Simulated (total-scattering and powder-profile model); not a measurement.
# How small crystallites broaden the lines of Bi₂O₃

Bi₂O₃, trigonal, space group P31c (No. 159), with a = 7.761 Å and c = 6.048 Å (computed by DFT). The lines were simulated for Cu Kα₁ and Kα₂ radiation with everything equal but the crystallites: large ones, ones of 20 nm and 8 nm, and ones with a microstrain of 0.2 %. The left panel shows the shape that the simulation gives one line, without its neighbours; the right one shows the widths of all lines. All widths are those of the Kα₁ line alone; the Kα₂ line beside it widens the peak that is measured.

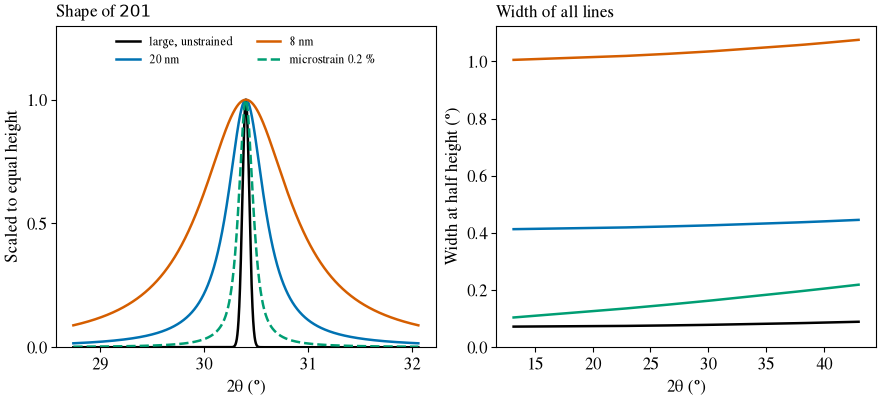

(201) at 30.4° is 0.079° wide for large, unstrained crystallites, which is the instrument's share, and 1.036° for crystallites of 8 nm. Scherrer's formula D = 0.9λ/(β cos θ), with the difference of 0.957° as β, gives 8.6 nm, close to the 8 nm put in. Microstrain, a spread of the lattice constants, broadens lines by 4ε tan θ and so acts most at high angles (0.104° to 0.219° wide over this range at 0.2 %), while the size broadens them by 1/cos θ, nearly evenly at low angles. That difference tells the two apart. Whether Bi₂O₃ takes this structure at room conditions isn't tested here.
